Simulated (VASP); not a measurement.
**What spin-orbit coupling changes in ZrCu**

Aim: run bands, DOS and a relaxation of ZrCu twice, without and with spin-orbit coupling. All runs use r2SCAN. Left out of this account: 1 further run (self-consistent run: a reference on another mesh). The start is a computed cell from the Materials Project.

Calculated with VASP 6.6.1; r2SCAN; plane waves and PAW (Zr_sv, Cu), in the first sound run; inputs show where later runs differ.

### 1. Starting point

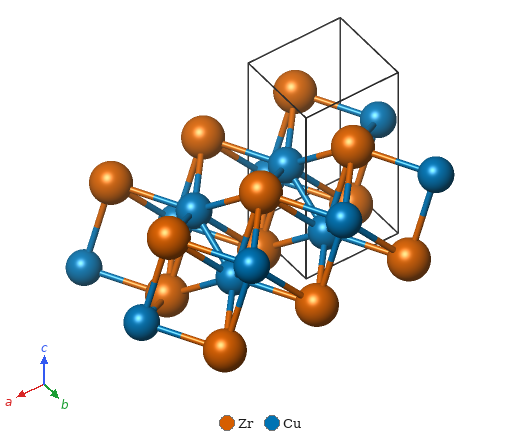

Start, viewed from a free direction; zirconium orange, copper blue. 3×2×1 cells are drawn.

As a file:

```
Zr Cu
1.0
     3.24219    0.00000    0.00000
     0.00000    4.13822    0.00000
    -1.51036    0.00000    5.29850
Zr Cu
2 2
Direct
  0.35260 0.75000 0.19368
  0.64740 0.25000 0.80632
  0.05922 0.75000 0.63770
  0.94078 0.25000 0.36230
```

### 2. Bands along the symmetry lines (r2SCAN)

The mesh alone shows little of the dispersion and can miss band extrema, so KPOINTS_OPT adds a path through the symmetry points after the self-consistent cycle. r2SCAN adds the kinetic-energy density, costs more than a GGA and is run with LASPH.

Input file INCAR:

```
SYSTEM = ZrCu
PREC = Accurate
ENCUT = 400
EDIFF = 1E-06
NELM = 100
ISMEAR = -1
SIGMA = 0.05
LREAL = .FALSE.
ALGO = Normal
METAGGA = R2SCAN
LASPH = .TRUE.
NBANDS = 37
LORBIT = 11
LWAVE = .FALSE.
LCHARG = .FALSE.
KPAR = 4
```

Input file POSCAR:

```
ZrCu
1.0
    3.2421890000      0.0000000000      0.0000000000
    0.0000000000      4.1382160000      0.0000000000
   -1.5103620000      0.0000000000      5.2984990000
Zr Cu
2 2
Direct
    0.3525980000      0.7500000000      0.1936750000
    0.6474020000      0.2500000000      0.8063250000
    0.0592170000      0.7500000000      0.6376970000
    0.9407830000      0.2500000000      0.3623030000
```

Input file KPOINTS:

```
Automatic mesh
0
Gamma
8 7 5
0 0 0
```

Input file KPOINTS_OPT:

```
Line mode
16
Line-mode
Reciprocal
  0.00000000   0.00000000   0.00000000 GAMMA
  0.00000000   0.00000000   0.50000000 Y

  0.00000000   0.00000000   0.50000000 Y
 -0.45341460   0.00000000   0.71122155 H

 -0.45341460   0.00000000   0.71122155 H
 -0.50000000   0.00000000   0.50000000 C

 -0.50000000   0.00000000   0.50000000 C
 -0.50000000   0.50000000   0.50000000 E

 -0.50000000   0.50000000   0.50000000 E
 -0.54658540   0.50000000   0.28877845 M1

 -0.54658540   0.50000000   0.28877845 M1
 -0.50000000   0.50000000   0.00000000 A

 -0.50000000   0.50000000   0.00000000 A
 -0.50000000   0.00000000   0.00000000 X

 -0.50000000   0.00000000   0.00000000 X
 -0.54658540   0.00000000   0.28877845 H1

 -0.45341460   0.50000000   0.71122155 M
  0.00000000   0.50000000   0.50000000 D

  0.00000000   0.50000000   0.50000000 D
  0.00000000   0.50000000   0.00000000 Z

  0.00000000   0.00000000   0.50000000 Y
  0.00000000   0.50000000   0.50000000 D
```

Potentials, in the order of the species: Zr_sv and Cu (PBE family, release 64).

Run with:

```bash
mpirun -np 4 vasp_std
```

The log of the run:

```text
[banner, memory and clock lines left out]
running    4 mpi-ranks, on    1 nodes
 distrk:  each k-point on    1 cores,    4 groups
 distr:  one band on    1 cores,    1 groups

 POSCAR found type information on POSCAR ZrCu
 POSCAR found :  2 types and       4 ions
|                                                                             |
|               ----> ADVICE to this user running VASP <----                  |
|                                                                             |
|     You enforced a specific xc type in the INCAR file but a different       |
|     [... a line on the potential file left out ...]
|     I HOPE YOU KNOW WHAT YOU ARE DOING!                                     |
|                                                                             |

 LDA part: xc-table for (None), standard interpolation
 POSCAR, INCAR and KPOINTS ok, starting setup
 FFT: planning ... GRIDC
 FFT: planning ... GRID_SOFT
 FFT: planning ... GRID
 WAVECAR not read
 entering main loop
       N       E                     dE             d eps       ncg     rms          rms(c)
DAV:   1     0.413555007111E+03    0.41356E+03   -0.18207E+04  6373   0.140E+03
DAV:   2    -0.353905221118E+02   -0.44895E+03   -0.42448E+03  6475   0.382E+02
DAV:   3    -0.807110586295E+02   -0.45321E+02   -0.41610E+02  8882   0.124E+02
DAV:   4    -0.873558509088E+02   -0.66448E+01   -0.63797E+01 11088   0.317E+01
DAV:   5    -0.876608657463E+02   -0.30501E+00   -0.30477E+00  8939   0.675E+00    0.269E+01
DAV:   6    -0.756570939557E+02    0.12004E+02   -0.79650E+01  8707   0.170E+02    0.164E+01
DAV:   7    -0.677066091002E+02    0.79505E+01   -0.22074E+01  8966   0.586E+01    0.401E+00
DAV:   8    -0.677817463860E+02   -0.75137E-01   -0.24770E+00  9416   0.235E+01    0.359E+00
DAV:   9    -0.677551974818E+02    0.26549E-01   -0.13057E+00  9104   0.217E+01    0.232E+00
DAV:  10    -0.676689549158E+02    0.86243E-01   -0.23978E-01  8036   0.941E+00    0.499E-01
DAV:  11    -0.676772302484E+02   -0.82753E-02   -0.26560E-02  8856   0.118E+00    0.186E-01
DAV:  12    -0.676773685697E+02   -0.13832E-03   -0.99609E-04  9362   0.255E-01    0.291E-02
DAV:  13    -0.676773881847E+02   -0.19615E-04   -0.48578E-05  8816   0.503E-02    0.181E-02
DAV:  14    -0.676773952769E+02   -0.70922E-05   -0.11873E-05  9499   0.461E-02    0.953E-03
DAV:  15    -0.676773933333E+02    0.19436E-05   -0.40587E-06  7155   0.390E-02    0.893E-04
DAV:  16    -0.676773935815E+02   -0.24822E-06   -0.34470E-07  4374   0.464E-03
   1 F= -.67677394E+02 E0= -.67662163E+02  d E =-.304619E-01
 Start KPOINTS_OPT (optional k-point list driver)
k-point batch [1-84\176]
       N       E                     dE             ncg
DAV:   1     0.215070132609E+05   -0.77548E+05     6393
DAV:   2    -0.165034896488E+05   -0.38011E+05     6483
DAV:   3    -0.203353391695E+05   -0.38318E+04     8450
DAV:   4    -0.207622019668E+05   -0.42686E+03    11342
DAV:   5    -0.207797707108E+05   -0.17569E+02     8617
DAV:   6    -0.207802501945E+05   -0.47948E+00     9317
DAV:   7    -0.207802628100E+05   -0.12615E-01     8820
DAV:   8    -0.207802633991E+05   -0.58909E-03     9605
DAV:   9    -0.207802634137E+05   -0.14583E-04     6164
DAV:  10    -0.207802634142E+05   -0.58182E-06     4474
[...]
k-point batch [169-176\176]
       N       E                     dE             ncg
DAV:   1     0.960999253774E+05   -0.58210E+04      629
DAV:   2     0.925570476442E+05   -0.35429E+04      617
DAV:   3     0.921801703342E+05   -0.37688E+03      831
DAV:   4     0.921282107777E+05   -0.51960E+02     1056
DAV:   5     0.921267792046E+05   -0.14316E+01      792
DAV:   6     0.921267424492E+05   -0.36755E-01      832
DAV:   7     0.921267415799E+05   -0.86925E-03      856
DAV:   8     0.921267415459E+05   -0.34017E-04      888
DAV:   9     0.921267415450E+05   -0.95782E-06      568
```

The job ended after 3.5 min (4 MPI ranks of Intel Xeon Platinum 8259CL at 2.50GHz (Skylake/Cascade Lake), shared host; peak memory 1.3 GiB; 14 min of CPU time).

Lines that name or quote the potential files are left out of all logs, and their timing lines are given in words.

From OUTCAR (step 2):

```text
ion  position               nearest neighbor table
   1  0.353  0.750  0.194-   4 2.76   4 2.76   4 2.79   4 2.79   3 2.86   3 2.86   3 2.95   2 3.30
                             2 3.30   2 3.37   2 3.37   2 3.85   2 3.85
   2  0.647  0.250  0.806-   3 2.76   3 2.76   3 2.79   3 2.79   4 2.86   4 2.86   4 2.95   1 3.30
                             1 3.30   1 3.37   1 3.37   1 3.85   1 3.85
   3  0.059  0.750  0.638-   4 2.53   4 2.53   2 2.76   2 2.76   2 2.79   2 2.79   1 2.86   1 2.86
                             1 2.95
   4  0.941  0.250  0.362-   3 2.53   3 2.53   1 2.76   1 2.76   1 2.79   1 2.79   2 2.86   2 2.86
                             2 2.95

  LATTYP: Found a simple monoclinic cell.
 ALAT       =     3.2421890000
 B/A-ratio  =     1.2763648264
 C/A-ratio  =     1.6993343238
 COS(beta)  =    -0.2741346248

 Subroutine GETGRP returns: Found  4 space group operations
 (whereof  2 operations were pure point group operations)

The static configuration has the point symmetry S_2 .
 The point group associated with its full space group is C_2h.

 Found     84 irreducible k-points:

   k-points           NKPTS =     84   k-points in BZ     NKDIM =     84   number of bands    NBANDS=     37

   dimension x,y,z NGX =    24 NGY =   28 NGZ =   36
   dimension x,y,z NGXF=    48 NGYF=   56 NGZF=   72

   ENCUT  =  400.0 eV  29.40 Ry    5.42 a.u.   5.29  6.75  8.98*2*pi/ulx,y,z

   NELECT =      46.0000    total number of electrons

 k-points in reciprocal lattice and weights: Automatic mesh
   0.00000000  0.00000000  0.00000000       0.004
   0.12500000  0.00000000 -0.00000000       0.007
   0.25000000  0.00000000 -0.00000000       0.007
   0.37500000  0.00000000 -0.00000000       0.007
   0.50000000  0.00000000 -0.00000000       0.004
   0.00000000  0.14285714  0.00000000       0.007
   0.12500000  0.14285714 -0.00000000       0.014
   0.25000000  0.14285714 -0.00000000       0.014
   0.37500000  0.14285714 -0.00000000       0.014
[...]
-0.25000000  0.42857143  0.40000000       0.014
  -0.12500000  0.42857143  0.40000000       0.014

 average (electrostatic) potential at core
       1 -80.7583       2 -80.7583       3 -68.8555       4 -68.8555

 E-fermi :   8.3118

 k-point     1 :       0.0000    0.0000    0.0000
  band No.  band energies     occupation
    ...
     19       5.2660      2.00000
     20       5.2819      2.00000
     21       7.3554      2.00000
     22       7.6126      2.00000
     23       8.1444      1.93212
     24       9.0462      0.00000
     25      10.5931      0.00000
     26      10.8634      0.00000
     27      10.9432      0.00000
     28      11.1986      0.00000
    ...

 k-point     2 :       0.1250    0.0000   -0.0000
  band No.  band energies     occupation
    ...
     19       5.2779      2.00000
     20       5.4130      2.00000
     21       7.2863      2.00000
     22       7.7394      1.99998
     23       8.3215      0.90371
     24       9.0958      0.00000
     25       9.5689      0.00000
     26      10.5044      0.00000
     27      10.5353      0.00000
     28      11.0877      0.00000
    ...

 k-point     3 :       0.2500    0.0000   -0.0000
  band No.  band energies     occupation
    ...
     19       5.2456      2.00000
     20       5.7803      2.00000
     21       7.0731      2.00000
     22       7.9847      1.99712
     23       8.1507      1.92331
     24       8.8629      0.00003
     25       9.3448      0.00000
     26       9.9411      0.00000
     27      10.2083      0.00000
     28      11.3416      0.00000
    ...

  Total       -1.1307006     -1.4303140     -1.4972329      0.0000000      0.0000000      0.0573651
  in kB      -25.4831944    -32.2357398    -33.7439264      0.0000000      0.0000000      1.2928667
  external PRESSURE =     -30.4876202 kB  Pullay stress =       0.0000000 kB

  energy-cutoff  :      400.00
  volume of cell :       71.09
      direct lattice vectors                 reciprocal lattice vectors
     3.242189000  0.000000000  0.000000000     0.308433592  0.000000000  0.087920443
     0.000000000  4.138216000  0.000000000     0.000000000  0.241650025  0.000000000
    -1.510362000  0.000000000  5.298499000     0.000000000  0.000000000  0.188732696

 POSITION                                       TOTAL-FORCE (eV/Angst)
 -----------------------------------------------------------------------------------
      0.85067      3.10366      1.02619        -0.066936      0.000000      0.146676
      0.88116      1.03455      4.27231         0.066936      0.000000     -0.146676
     -0.77116      3.10366      3.37884         0.097672      0.000000      0.030720
      2.50299      1.03455      1.91966        -0.097672      0.000000     -0.030720
 -----------------------------------------------------------------------------------
    total drift:                                0.000000      0.000000     -0.000000

  FREE ENERGIE OF THE ION-ELECTRON SYSTEM (eV)
  ---------------------------------------------------
  free  energy   TOTEN  =       -67.6773935815 eV

  energy  without entropy=      -67.6469316502  energy(sigma->0) =      -67.66216262

 total charge
# of ion       s       p       d       tot
------------------------------------------
    1        2.195   5.980   1.504   9.679
    2        2.195   5.980   1.504   9.679
    3        0.566   0.442   9.096  10.104
    4        0.566   0.442   9.096  10.104
--------------------------------------------------
tot          5.521  12.844  21.201  39.566

[... 3 further parts left out ...]
```

The k-mesh is coarse for a metal. The PAW data sets were made with PBE, which is usual practice but a small mismatch for other functionals. At this level the cell is under a tension of 3.0 GPa, so at these settings it is away from equilibrium.

Numbers from this step:

| Item | Value |
| --- | --- |
| electronic steps | 16 |
| electrons | 46 |
| bands | 37 |
| irreducible k points | 84 |
| symmetry operations | 4 |
| free energy (TOTEN) | -67.6774 eV |
| energy at zero smearing | -67.6622 eV |
| Fermi energy | 8.312 eV |
| pressure | -3.049 GPa |
| metallic | yes |

Electronic bands along the path, in eV, zero at the Fermi level; # counts the bands kept:

| point | #12 | #13 | #14 | #15 | #16 | #17 | #18 | #19 |
| --- | --- | --- | --- | --- | --- | --- | --- | --- |
| Γ | -3.03 | -0.96 | -0.70 | -0.17 | 0.73 | 2.28 | 2.55 | 2.63 |
| Y | -3.03 | -1.30 | -0.66 | -0.06 | 0.74 | 0.79 | 2.30 | 2.40 |
| H | -2.02 | -1.56 | -1.28 | -0.12 | 0.42 | 0.58 | 1.64 | 1.93 |
| C | -2.40 | -1.21 | -1.21 | -0.12 | 0.36 | 0.48 | 1.03 | 2.92 |
| E | -2.43 | -0.91 | -0.91 | -0.37 | -0.37 | 0.23 | 0.23 | 3.27 |
| M1 | -2.43 | -1.27 | -1.27 | -0.31 | -0.31 | 0.50 | 0.50 | 3.20 |
| A | -2.44 | -1.06 | -1.06 | -0.44 | -0.44 | 0.31 | 0.31 | 3.32 |
| X | -2.39 | -1.32 | -1.23 | 0.05 | 0.19 | 0.32 | 1.07 | 2.83 |
| H1 | -2.02 | -1.56 | -1.28 | -0.12 | 0.42 | 0.58 | 1.64 | 1.93 |
| jump to M | -2.43 | -1.27 | -1.27 | -0.31 | -0.31 | 0.50 | 0.50 | 3.20 |
| D | -3.03 | -1.97 | -1.97 | 0.52 | 0.52 | 2.20 | 2.20 | 2.24 |
| Z | -2.97 | -0.82 | -0.82 | -0.06 | -0.06 | 1.55 | 1.55 | 2.34 |
| jump to Y | -3.03 | -1.30 | -0.66 | -0.06 | 0.74 | 0.79 | 2.30 | 2.40 |
| D | -3.03 | -1.97 | -1.97 | 0.52 | 0.52 | 2.20 | 2.20 | 2.24 |

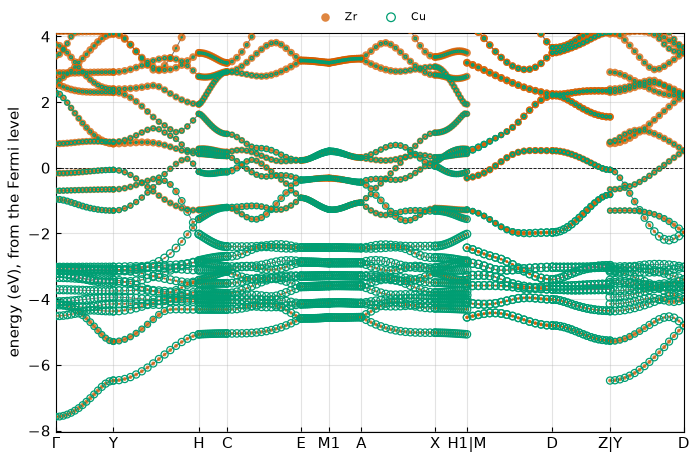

Electronic bands along the path; dots are coloured as in the legend, and their area grows with the weight.

Force by atom:

| atom | x (eV/Å) | y (eV/Å) | z (eV/Å) | size |
| --- | --- | --- | --- | --- |
| Zr1 | -0.067 | 0.000 | 0.147 | 0.161 |
| Zr2 | 0.067 | 0.000 | -0.147 | 0.161 |
| Cu3 | 0.098 | 0.000 | 0.031 | 0.102 |
| Cu4 | -0.098 | 0.000 | -0.031 | 0.102 |

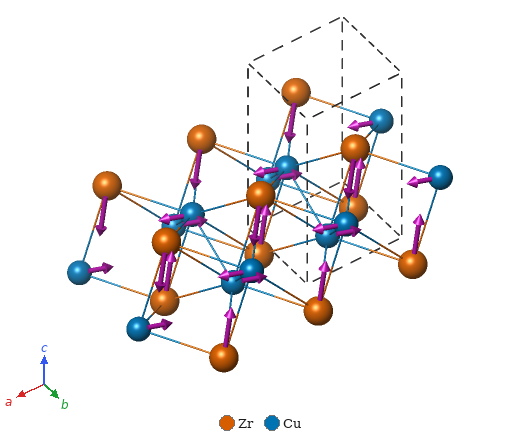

Force as arrows, the longest 0.161 eV/Å. 3×2×1 cells are drawn.

There is no gap at this level.

[end of part 1 of 4]

[Lines on the potential files, build, host, timing and source positions are cut from VASP's logs without a mark.]

[Logs are printed without paths, hosts, clocks, repeated set-up lines and the standing remarks that a program may print on its own settings, such as how far it seeks lower states.]

[Hosts, paths, dates, database ids (printed as entryN), source tags and the programs' standing remarks are cut or masked in the printed files.]

[A measured line is paired with the nearest computed mode of its activity, which favours agreement.]

[In band tables of VASP the shares of atoms and orbitals are scaled to a sum of 1 inside the atoms' spheres.]
